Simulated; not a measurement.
## Geometry relaxation, with input and output: BHBr2

The run: geometry relaxation of BHBr2, SMILES BrBBr. Method and program: RKS PBE0-D4/def2-TZVP.

The geometry: PBE-D4/def2-SVP start. Figures and captions count atoms from 1; the log counts them from 0 in places.

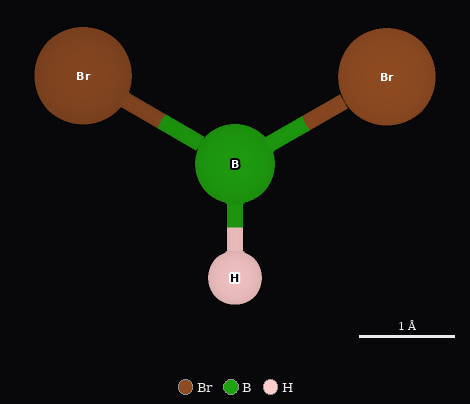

Fig. 1: The structure as given in the input (ball-and-stick view, seen at a tilt).

Input:
```yaml
crystal:
  periodic: [false, false, false]
  atoms:
    - {symbol: Br, position_ang: [0.748502, 0.218202, 1.654786]}
    - {symbol: B, position_ang: [-0.139678, 0.035748, -0.019025]}
    - {symbol: Br, position_ang: [0.729715, -0.724356, -1.532785]}
    - {symbol: H, position_ang: [-1.283039, 0.410106, -0.123276]}
basis:
  gaussian: {orbitals: def2-TZVP}
hamiltonian: {xc: pbe0, dispersion: d4}
relax: {f_tol: 0.005, max_steps: 150}
```

Command:
```bash
dft run in.yaml --threads 4 --pin off --events-out ev --progress --plain --max-ram 10444MiB
```

Output:
```
Functional definition: PBE0
  name "PBE0"
  cite "Adamo & Barone, J. Chem. Phys. 110, 6158 (1999) doi:10.1063/1.478522"
  cite "Perdew, Burke & Ernzerhof, Phys. Rev. Lett. 77, 3865 (1996) doi:10.1103/PhysRevLett.77.3865"
  parent pbe
  parameter a = 0.25
  parameter kappa = 0.804
  parameter beta = 0.06672455060314922
  exchange = (1 - a)*pbe_x(kappa = kappa, mu = beta*pi^2/3) + a*exact_x
  correlation = pbe_c(beta = beta)
1039 factors; their error is unknown
mean field evaluation 1: about -140768.3926 eV, gradient 1.5e1 eV
mean field evaluation 2: about -140768.0748 eV, gradient 1.8e1 eV
mean field evaluation 4: about -140768.9971 eV, gradient 4.0e-1 eV
mean field evaluation 8: about -140769.8675 eV, gradient 5.6e-1 eV
mean field evaluation 16: about -140769.8678 eV, gradient 2.3e-5 eV
mean field -140769.86776653 eV, -5173.1972231766 hartree, gradient 2.3e-5 eV, S^2 0.000000; 0 other end points of the search recorded, 0 dependent functions left out
the calculation of the forces begins
reference -140769.86779102 eV, -5173.1972240766 hartree; 38, 38 occupied and 95, 95 virtual orbitals, 1039 factors
relax step   1: F+E_penalty+E_count = -140769.94824039 eV  Δ(F+E_penalty+E_count) = +0.000e0 eV  max|allowed force component| = 5.013e-1 eV/Å  Δτ_max = 0.0000 Å  (26 SCF iters, accepted)
these checks for a lower state are left out or cut short: starts, cluster_reference, orbital_swaps, neighbouring_geometries, increment
1039 factors; their error is unknown
mean field -140769.87664044 eV, -5173.1975492866 hartree, gradient 2.2e-5 eV, S^2 0.000000; 0 other end points of the search recorded, 0 dependent functions left out
the calculation of the forces begins
reference -140769.87666487 eV, -5173.1975501845 hartree; 38, 38 occupied and 95, 95 virtual orbitals, 1039 factors
relax step   2: F+E_penalty+E_count = -140769.95735798 eV  Δ(F+E_penalty+E_count) = -9.118e-3 eV  max|allowed force component| = 1.328e-1 eV/Å  Δτ_max = 0.0128 Å  (29 SCF iters, accepted)
these checks for a lower state are left out or cut short: starts, cluster_reference, orbital_swaps, neighbouring_geometries, increment
1039 factors; their error is unknown
mean field -140769.87728149 eV, -5173.1975728451 hartree, gradient 2.2e-5 eV, S^2 0.000000; 0 other end points of the search recorded, 0 dependent functions left out
the calculation of the forces begins
reference -140769.87730590 eV, -5173.1975737420 hartree; 38, 38 occupied and 95, 95 virtual orbitals, 1039 factors
relax step   3: F+E_penalty+E_count = -140769.95801093 eV  Δ(F+E_penalty+E_count) = -6.529e-4 eV  max|allowed force component| = 1.484e-2 eV/Å  Δτ_max = 0.0076 Å  (30 SCF iters, accepted)
these checks for a lower state are left out or cut short: starts, cluster_reference, orbital_swaps, neighbouring_geometries, increment
1039 factors; their error is unknown
mean field evaluation 32: about -140769.0073 eV, gradient 5.7e-1 eV
mean field -140769.87728808 eV, -5173.1975730871 hartree, gradient 2.2e-5 eV, S^2 0.000000; 0 other end points of the search recorded, 0 dependent functions left out
the calculation of the forces begins
reference -140769.87731249 eV, -5173.1975739841 hartree; 38, 38 occupied and 95, 95 virtual orbitals, 1039 factors
relax step   4: F+E_penalty+E_count = -140769.95802697 eV  Δ(F+E_penalty+E_count) = -1.604e-5 eV  max|allowed force component| = 3.235e-3 eV/Å  Δτ_max = 0.0013 Å  (30 SCF iters, accepted)
```

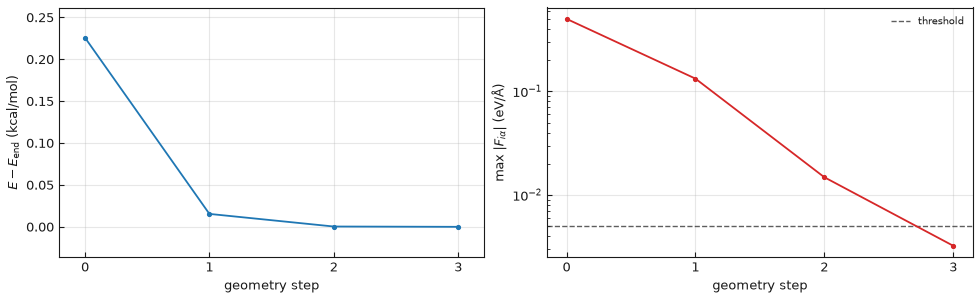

Fig. 2: Progress of the relaxation, step by step (the first geometry is step 0 here and step 1 in the log).

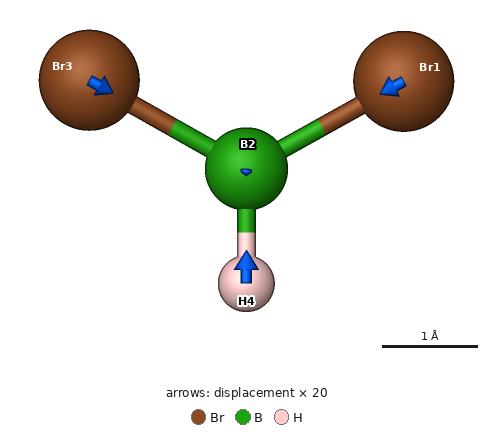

Fig. 3: The starting structure with the displacements as blue arrows, magnified 20 times (ball-and-stick view, seen at a tilt). The two geometries are laid on each other by the best rigid fit. The atom that moves furthest after the best rigid fit is H4 (0.018 Å). Largest moves by element: H 0.018 Å, Br 0.015 Å, B 0.004 Å. Among the contacts that change: B2–H4 1.208 → 1.186 Å, B2–Br3 1.904 → 1.891 Å. The energy falls by 0.23 kcal/mol in 3 geometry steps. Largest force component: 0.5 eV/Å at the start, 0.0032 eV/Å at the end. (Atoms are counted from 1 in the order of the input.)

```
1039 factors; their error is unknown
mean field -140769.87728808 eV, -5173.1975730871 hartree, gradient 2.2e-5 eV, S^2 0.000000; 1 other end points of the search recorded, 0 dependent functions left out
the calculation of the forces begins
reference -140769.87731249 eV, -5173.1975739841 hartree; 38, 38 occupied and 95, 95 virtual orbitals, 1039 factors
Total energy: -140769.95805138 eV, -5173.2005410836 hartree
Atom 0 at     0.741772     0.216791     1.641631 Å, force     0.000785     0.000093     0.001177 eV/Å
Atom 1 at    -0.143576     0.036576    -0.019427 Å, force    -0.003235     0.001041    -0.000114 eV/Å
Atom 2 at     0.723164    -0.718355    -1.520836 Å, force     0.000845    -0.000633    -0.001189 eV/Å
Atom 3 at    -1.265860     0.404688    -0.121668 Å, force     0.001605    -0.000500     0.000126 eV/Å
Dipole moment:    -0.069557     0.022814    -0.006349 e Å
```

Trajectory as extended XYZ (Å, eV, eV/Å), 4 frames, from step=1 to step=4:
```
4
Properties=species:S:1:pos:R:3:forces:R:3 step=1 energy=-140769.94824
Br    0.7485    0.2182    1.6548   -0.1156  -0.0352  -0.2601
B    -0.1397    0.0357   -0.0190   -0.2714   0.0834  -0.0285
Br    0.7297   -0.7244   -1.5328   -0.1144   0.1141   0.2427
H    -1.2830    0.4101   -0.1233    0.5013  -0.1623   0.0460
4
Properties=species:S:1:pos:R:3:forces:R:3 step=2 energy=-140769.95736
Br    0.7458    0.2158    1.6426   -0.0414  -0.0029  -0.0535
B    -0.1451    0.0365   -0.0193   -0.0497   0.0210  -0.0086
Br    0.7271   -0.7197   -1.5212   -0.0418   0.0278   0.0491
H    -1.2723    0.4070   -0.1224    0.1328  -0.0459   0.0130
4
Properties=species:S:1:pos:R:3:forces:R:3 step=3 energy=-140769.95801
Br    0.7413    0.2167    1.6422    0.0016   0.0018  -0.0047
B    -0.1431    0.0377   -0.0198    0.0068  -0.0148   0.0038
Br    0.7227   -0.7187   -1.5212    0.0015   0.0043   0.0034
H    -1.2654    0.4039   -0.1215   -0.0100   0.0088  -0.0024
4
Properties=species:S:1:pos:R:3:forces:R:3 step=4 energy=-140769.95803
Br    0.7418    0.2168    1.6416    0.0008   0.0001   0.0012
B    -0.1436    0.0366   -0.0194   -0.0032   0.0010  -0.0001
Br    0.7232   -0.7184   -1.5208    0.0008  -0.0006  -0.0012
H    -1.2659    0.4047   -0.1217    0.0016  -0.0005   0.0001
```

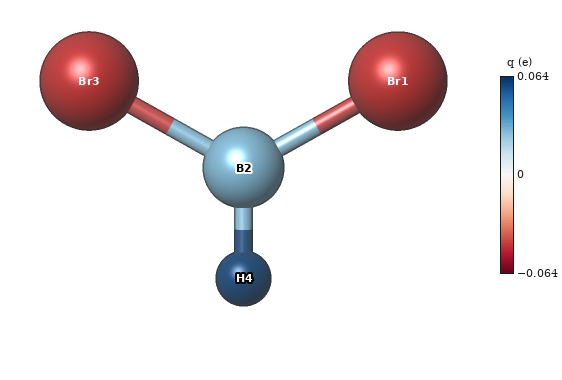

Fig. 4: Mulliken charges, as the colour of each atom (ball-and-stick view, seen at a tilt; atoms are numbered from 1 in the order of the input). By element: Br −0.04, B +0.03 and H +0.06 e.

Key numbers:

```csv
quantity,value
outcome,converged
total energy,−140769.9581 eV
mean-field energy,−140769.8773 eV
dispersion energy,−0.0807 eV
SCF solution under orbital rotations,stable
largest force (length of the vector) at the end,0.003 eV/Å
dipole moment,0.35 D
hardware,"4 threads of Arm Neoverse V1, 23 GiB of memory available, shared host"
wall time,8 s (CPU time 28 s)
peak memory,0.34 GiB
```
